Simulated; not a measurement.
# Field-gradient calculation, with input and output: BN

The run: field-gradient calculation of BN (P6₃/mmc, 4 atoms in the cell). Method and program: DFT, PBE, plane-wave PAW, default files, scalar-relativistic, frozen cores, no spin polarisation.

The structure derives from an entry of the Crystallography Open Database. Figures and captions count atoms from 1; the log counts them from 0 in places.

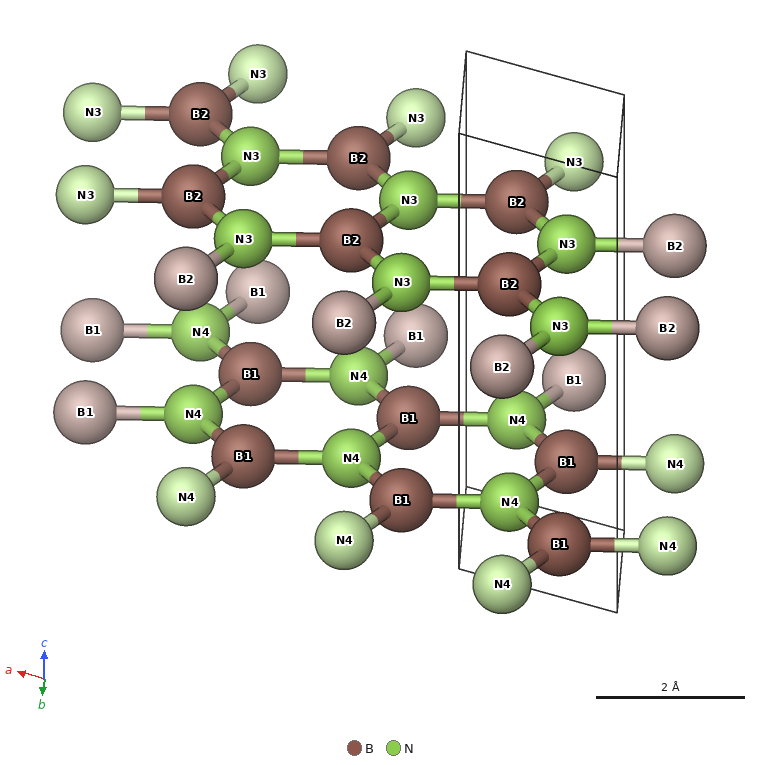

*The structure as given in the input (ball-and-stick view of the cell of the calculation, repeated 3 × 2 × 1, seen at an oblique angle; neighbours outside the cell are drawn fainter; atoms are numbered from 1 in the order of the input).*

### Summary

```csv
quantity,value
outcome,converged
space group (tolerance 0.01 Å),P6₃/mmc (194)
electrons treated,16
free energy,−1084.7773 eV
Fermi energy,6.707 eV
gap on the k-point mesh,4.20 eV
pressure,−6.42 GPa
field gradient V_zz (10²¹ V/m²),"B 2.85, B 2.85, N −0.87, N −0.87"
"largest force (length of the vector), held atoms and coordinates included",under 0.001 eV/Å
hardware,"2 threads of Arm Neoverse N1, 54 GiB of memory available, shared host"
wall time,3 s (CPU time 5.3 s)
peak memory,0.32 GiB
```

### Input file
```yaml
crystal:
  lattice:
    - [2.54, 0.0, 0.0]
    - [-1.27, 2.1997045256, 0.0]
    - [0.0, 0.0, 6.598]
  atoms:
    - { symbol: B, position: [0.3333333333, 0.6666666667, 0.25] }
    - { symbol: B, position: [0.6666666667, 0.3333333333, 0.75] }
    - { symbol: "N", position: [0.3333333333, 0.6666666667, 0.75] }
    - { symbol: "N", position: [0.6666666667, 0.3333333333, 0.25] }
kpoints:
  mp_grid: { grid: [15, 15, 5] }
scf:
  occupations: { method: fermi_dirac, width: 0.01 }
hamiltonian:
  xc: pbe
  pseudopotentials: { kind: paw, frozen_core: stored }
output:
  forces: true
  stress: true
  populations: true
  efg: { quadrupole_moments_barn: { B: 0.04059, "N": 0.02044 } }
  write_density: true
  write_potential: true
  elf: true
  volumetric_format: npy
```

Launch command:
```bash
dft run input.yaml --threads 2 --pin off --max-ram 4096MiB --backend cpu --events-out ev --progress --plain --runs-dir out
```

### Log
```
Engine: dft, aarch64-unknown-linux-gnu
Pseudopotentials: kind: paw
Pseudopotential: B, paw, valence charge 3, recommended cutoff 420 eV (normal), B.paw
Pseudopotential: N, paw, valence charge 5, recommended cutoff 420 eV (normal), N.paw
Functional definition: PBE
  parameter kappa = 0.804
  parameter beta = 0.06672455060314922
  exchange = pbe_x(kappa = kappa, mu = beta*pi^2/3)
  correlation = pbe_c(beta = beta)
Crystal: 4 atoms, lattice volume = 36.865 Å³
Basis set: ecut = 420 eV, 737 PW (Γ), exchange–correlation on 36×36×90 points (8 copies of the dense FFT grid, shifted against one another)
Bands: 12, of which v1, the nominal top of the filled ones, is band 8 counted from 1 (7 counted from 0)
Symmetry: 24 space group operations
Space group: P63/mmc (ITA 194), of the structure as read, at distance tolerance 3.3e-5 Å
k-points: 81 of 1125
Non-local potential: B, projectors of the file, l = 0: 2, l = 1: 2, l = 2: 1
Non-local potential: N, projectors of the file, l = 0: 2, l = 1: 2, l = 2: 1
PAW form: soft (Blöchl's): semilocal exchange-correlation on the pseudo side does not see the compensation charge
PAW one-centre angular grid: B, 110 points (default); XC on 64 Gauss nodes
PAW one-centre angular grid: N, 110 points (default); XC on 64 Gauss nodes
Initial density: superposition of atomic densities (neutral atoms: chi_scale 0, normalization atom), corrected by the library's trained network
Initial wavefunctions: pseudopotential atomic-orbital guess
Functional: x = pbe(κ = 0.804, μ = 0.2195149727645171), c = pbe(β = 0.06672455060314922)
SCF iter   1: F=—  HF=-1084.776001 eV  |F-HF|=—  |Δ(HF+E_count)|=         —  Δρ=1.69e-3  dr2=3.17e-4  ethr=1.77e-3  ⟨swp⟩=6.2  Hψ=6085  notcnv=0
preconditioner: auto → none  [insulator: Δε(μ)=4.196 eV  Ē_g=15.508 eV  σ=0.010 eV  W_gap=1.00  n_scr=4 (ndim 8)  ℏωp=24.5 eV  f_vac=0.020  D(μ)=0.00/eV (n_scr^D=0)  ε∞_Penn≈3.5]
SCF iter   2: F=—  HF=-1084.776957 eV  |F-HF|=—  |Δ(HF+E_count)|=   9.56e-4  Δρ=8.00e-4  dr2=6.12e-5  ethr=1.98e-6  ⟨swp⟩=2.1  Hψ=2549  notcnv=0
SCF iter   3: F=—  HF=-1084.777212 eV  |F-HF|=—  |Δ(HF+E_count)|=   2.55e-4  Δρ=3.91e-4  dr2=1.33e-5  ethr=3.83e-7  ⟨swp⟩=2.0  Hψ=1708  notcnv=0
SCF iter   4: F=—  HF=-1084.777298 eV  |F-HF|=—  |Δ(HF+E_count)|=   8.52e-5  Δρ=2.41e-5  dr2=1.02e-7  ethr=8.31e-8  ⟨swp⟩=2.0  Hψ=1873  notcnv=0
iter 5 did not close the SCF: its close was put off for the readings that it lacked (scf_convergence_deferred on its scf_iter line)
SCF iter   5: F=-1084.777298 eV  HF=-1084.777298 eV  |F-HF|=5.47e-9  |Δ(HF+E_count)|=   2.55e-7  Δρ=7.31e-6  dr2=1.55e-8  ethr=6.39e-10  ⟨swp⟩=2.0  Hψ=1614  notcnv=0
SCF iter   6: F=-1084.777298 eV  HF=-1084.777298 eV  |F-HF|=1.86e-10  |Δ(HF+E_count)|=   2.03e-9  Δρ=1.53e-6  dr2=6.50e-10  ethr=9.70e-11  ⟨swp⟩=5.2  Hψ=5359  notcnv=0
SCF 1 converged in 6 iterations: F = -1084.777298 eV  dr2 = 6.50e-10
  greatest PAW one-centre occupation: 0.792 electrons in one spin orbital (limit 2), on the N atom at site 3 (counted from 0), in its partial waves of l = 0
```

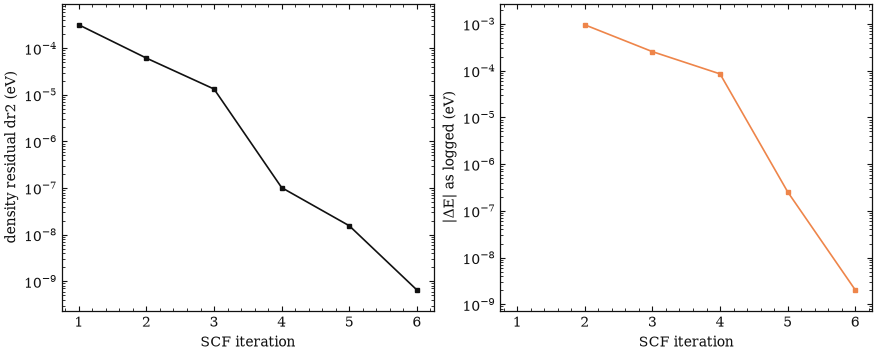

*Convergence of the self-consistent field: density residual dr2 and size of the energy change against the SCF iteration.*

The residual falls at every step.

```
SCF converged after 6 iterations
Free energy (F): -1084.777298 eV
Harris-Foulkes:  -1084.777298 eV  (|F-HF|=1.86e-10)
Internal energy: -1084.777298 eV  (E = F + TS)
E sigma→0 (E₀):  -1084.777298 eV
Fermi energy:    6.707440 eV
--- Per-component energies (eV) ---
  E_band       = -39.227367
  E_kinetic    = 362.697108
  E_local      = -678.251059  (includes V_loc(G=0)·N_el)
  E_nonlocal   = 114.772023
  E_hartree    = 217.107376
  E_xc         = -183.419585
  E_vxc        = -227.511959  (∫ρ·V_xc dr)
  E_paw        = -413.149763  (= ΣΔE_a)
  E_vpaw       = -45.148015  (= ΣTr[D̂ρ^β])
  E_aug_tail   = 0.000209  (compensation charges beyond the density's cutoff)
  E_ewald      = -504.533606
  E_smearing   = -0.000000  (= −TS)
  E_closure    = -0.000000  (closes the sum)
  Σ components = -1084.777298   (vs F -1084.777298, Δ=0.00e0)
--- Forces (eV/Å), atoms counted from 1 ---
  atom   1  B      0.00000000    -0.00000000     0.00000000
  atom   2  B     -0.00000000     0.00000000     0.00000000
  atom   3  N      0.00000000    -0.00000000     0.00000000
  atom   4  N      0.00000000     0.00000000     0.00000000
  max |Σ_I F_I| component: 6.48e-17 eV/Å
--- Stress (GPa, compression-positive) ---
      -11.153433       0.000000       0.000000
        0.000000     -11.153433       0.000000
        0.000000       0.000000       3.034907
  P = ⅓ Tr σ = -6.4240 GPa (-64.240 kbar)
--- PAW observables at the nuclei: V_zz in 10²¹ V/m², potentials from the cell's mean, atoms counted from 1 ---
  atom   1  B  V_zz =    +2.845086   η = 0.0000   by run symmetry: allowed   C_q = +2.7923 MHz
            electrostatic potential = -321.742359 V   contact ρ = none
  atom   2  B  V_zz =    +2.845086   η = 0.0000   by run symmetry: allowed   C_q = +2.7923 MHz
            electrostatic potential = -321.742359 V   contact ρ = none
  atom   3  N  V_zz =    -0.871475   η = 0.0000   by run symmetry: allowed   C_q = -0.4307 MHz
            electrostatic potential = -511.763732 V   contact ρ = none
  atom   4  N  V_zz =    -0.871475   η = 0.0000   by run symmetry: allowed   C_q = -0.4307 MHz
            electrostatic potential = -511.763732 V   contact ρ = none
--- Band table (eV; the first three rows and the last of 81) ---
  k-point 0: bands = ["-12.9919", "-12.6787", "-1.4738", "0.7461", "3.1831", "3.1831", "3.2259", "3.2259", "9.8503", "14.7817", "15.7759", "15.7759"]
  k-point 1: bands = ["-12.9637", "-12.7105", "-1.2996", "0.4773", "3.1880", "3.1880", "3.2218", "3.2218", "10.3100", "14.1856", "15.7886", "15.7886"]
  k-point 2: bands = ["-12.8884", "-12.7918", "-0.8173", "-0.1497", "3.1980", "3.1980", "3.2112", "3.2112", "11.4743", "12.9128", "15.8215", "15.8215"]
  k-point 80: bands = ["-9.3288", "-9.3288", "-3.1183", "-3.0634", "-2.5371", "-2.5371", "4.5511", "4.5511", "9.1173", "9.1173", "16.0210", "16.9200"]
--- Löwdin populations: 4 sites ---
  site symbol       q [e]
     0      B      2.6032
     1      B      2.6032
     2      N      5.3405
     3      N      5.3405
  spilling = 0.007047 (of n_electrons = 16.000000)
```

### File populations.tsv
```
# site	symbol	l	j	q
# orbitals = lowdin
# n_electrons = 16.000000
# spilling = 0.007047
0	B	0_2S	-	0.639201
0	B	1_2P	-	1.963963
1	B	0_2S	-	0.639201
1	B	1_2P	-	1.963963
2	N	0_2S	-	1.164763
2	N	1_2P	-	4.175697
3	N	0_2S	-	1.164763
3	N	1_2P	-	4.175697
```

### File rho_z.tsv
```
# z_ang	rho[e/angstrom^3]
# format = dft-planar-average/11
# lattice	2.540000000	0.000000000	0.000000000
# lattice	-1.270000000	2.199704526	0.000000000
# lattice	0.000000000	0.000000000	6.598000000
# sites	4
# site	5	0.000000000	1.466469684	1.649500000
# site	5	1.270000000	0.733234842	4.948500000
# site	7	0.000000000	1.466469684	4.948500000
# site	7	1.270000000	0.733234842	1.649500000
0.000000	3.099389e-2
0.146622	3.476868e-2
0.293244	4.721950e-2
0.439867	7.163093e-2
0.586489	1.138451e-1
0.733111	1.827020e-1
0.879733	2.915146e-1
1.026356	4.555349e-1
1.172978	6.813355e-1
1.319600	9.341525e-1
1.466222	1.135565e0
1.612844	1.227858e0
1.759467	1.196916e0
1.906089	1.046115e0
2.052711	8.088675e-1
2.199333	5.614663e-1
2.345956	3.657400e-1
2.492578	2.311519e-1
2.639200	1.442122e-1
2.785822	9.005181e-2
2.932444	5.762414e-2
3.079067	3.975987e-2
3.225689	3.191786e-2
3.372311	3.191786e-2
3.518933	3.975987e-2
3.665556	5.762414e-2
3.812178	9.005181e-2
3.958800	1.442122e-1
4.105422	2.311519e-1
4.252044	3.657400e-1
4.398667	5.614663e-1
4.545289	8.088675e-1
4.691911	1.046115e0
4.838533	1.196916e0
4.985156	1.227858e0
5.131778	1.135565e0
5.278400	9.341525e-1
5.425022	6.813355e-1
5.571644	4.555349e-1
5.718267	2.915146e-1
5.864889	1.827020e-1
6.011511	1.138451e-1
6.158133	7.163093e-2
6.304756	4.721950e-2
6.451378	3.476868e-2
```

### File v_z.tsv
```
# z_ang	v_es[eV]	v_tot[eV]
# format = dft-planar-average/11
# xc	pbe
# density_cutoff_ev	1680
# datasets	B=:simpson_from_first_knot:soft	N=:simpson_from_first_knot:soft
# lattice	2.540000000	0.000000000	0.000000000
# lattice	-1.270000000	2.199704526	0.000000000
# lattice	0.000000000	0.000000000	6.598000000
# sites	4
# site	5	0.000000000	1.466469684	1.649500000
# site	5	1.270000000	0.733234842	4.948500000
# site	7	0.000000000	1.466469684	4.948500000
# site	7	1.270000000	0.733234842	1.649500000
0.000000	9.970778e0	5.027380e0
0.146622	9.903194e0	5.375985e0
0.293244	9.709849e0	4.445848e0
0.439867	9.316630e0	2.969032e0
0.586489	8.649134e0	1.157801e0
0.733111	7.528247e0	-1.271937e0
0.879733	5.768888e0	-4.506320e0
1.026356	2.214197e0	-9.599329e0
1.172978	-3.597344e0	-1.687854e1
1.319600	-1.017649e1	-2.468890e1
1.466222	-1.549742e1	-3.094834e1
1.612844	-1.803315e1	-3.384908e1
1.759467	-1.717236e1	-3.288826e1
1.906089	-1.311016e1	-2.813418e1
2.052711	-6.920013e0	-2.086212e1
2.199333	-4.719367e-1	-1.302257e1
2.345956	4.297885e0	-6.768745e0
2.492578	6.777627e0	-2.715070e0
2.639200	8.145631e0	-1.379862e-2
2.785822	9.031283e0	2.175827e0
2.932444	9.539552e0	3.671509e0
3.079067	9.826851e0	5.131052e0
3.225689	9.952312e0	5.188214e0
3.372311	9.952312e0	5.188214e0
3.518933	9.826851e0	5.131052e0
3.665556	9.539552e0	3.671509e0
3.812178	9.031283e0	2.175827e0
3.958800	8.145631e0	-1.379862e-2
4.105422	6.777627e0	-2.715070e0
4.252044	4.297885e0	-6.768745e0
4.398667	-4.719367e-1	-1.302257e1
4.545289	-6.920013e0	-2.086212e1
4.691911	-1.311016e1	-2.813418e1
4.838533	-1.717236e1	-3.288826e1
4.985156	-1.803315e1	-3.384908e1
5.131778	-1.549742e1	-3.094834e1
5.278400	-1.017649e1	-2.468890e1
5.425022	-3.597344e0	-1.687854e1
5.571644	2.214197e0	-9.599329e0
5.718267	5.768888e0	-4.506320e0
5.864889	7.528247e0	-1.271937e0
6.011511	8.649134e0	1.157801e0
6.158133	9.316630e0	2.969032e0
6.304756	9.709849e0	4.445848e0
6.451378	9.903194e0	5.375985e0
```

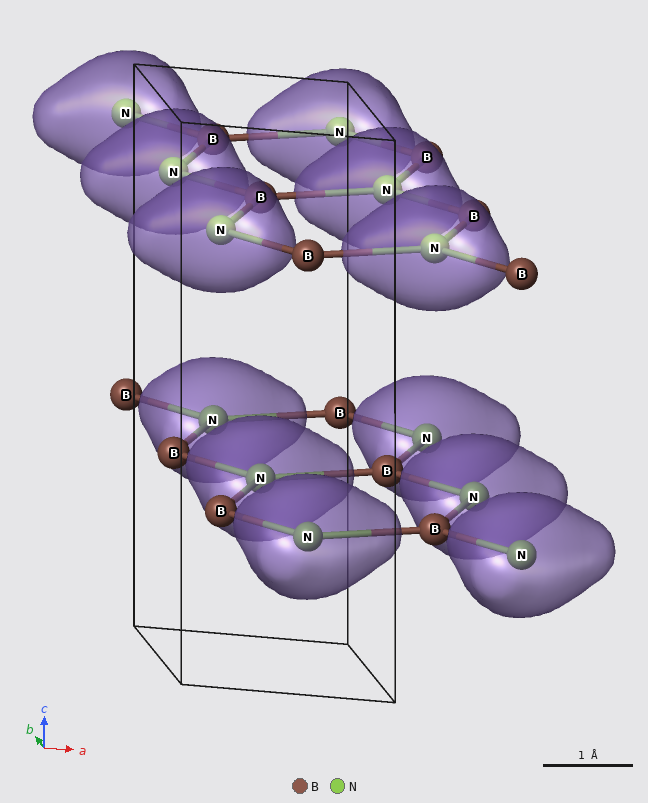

*Isosurface of the valence electron density at 1 e/Å³ (purple), seen slightly off an axis. Sticks mark near contacts. The outline is the cell set on symmetry axes.*

At this value the density breaks into separate islands; it holds about 50 % of the electrons treated as valence. On the grid the lowest density along these lines, outside the cores, is 1.5 e/Å³ (B–N, 1.47 Å). Core electrons are frozen (PAW), so the fields are smoothed inside the atomic spheres.

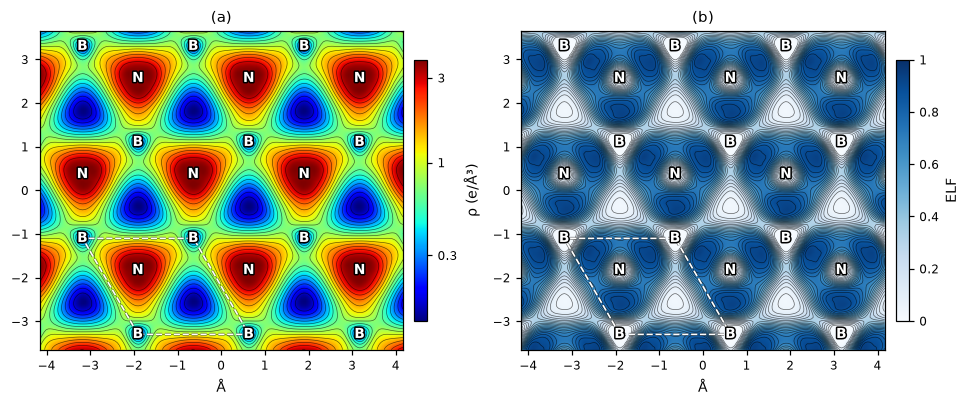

*(a) valence charge density (pseudo); (b) electron localisation function on the (001) plane of the conventional cell.*

Atoms in the plane: B and N. B–N (1.47 Å): ρ is about 1.7 e/Å³ halfway; the ELF peaks at about 0.95 between the atoms, which marks a shared but strongly polarised pair. Away from the nuclei the density in this plane falls to 0.13 e/Å³ at its lowest.

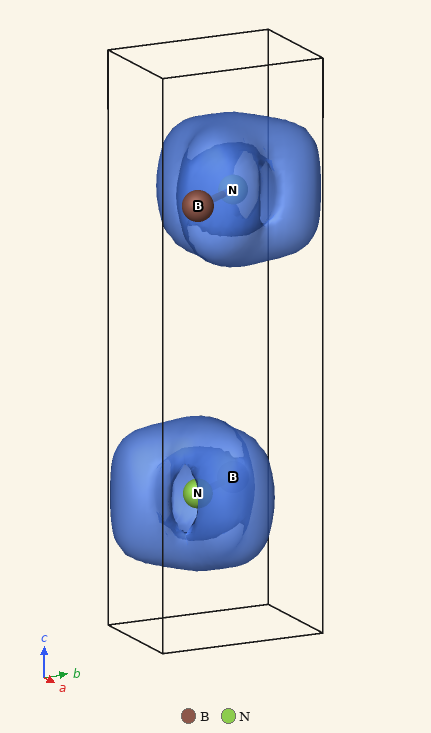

*Isosurface of the ELF at 0.75 (blue), seen slightly off an axis. Core shells and regions of very low density are left out. Sticks mark near contacts. The outline is the cell set on symmetry axes.*

Profiles from the grid: B–N (1.47 Å): the ELF peaks at about 0.95 between the atoms, which marks a shared but strongly polarised pair.
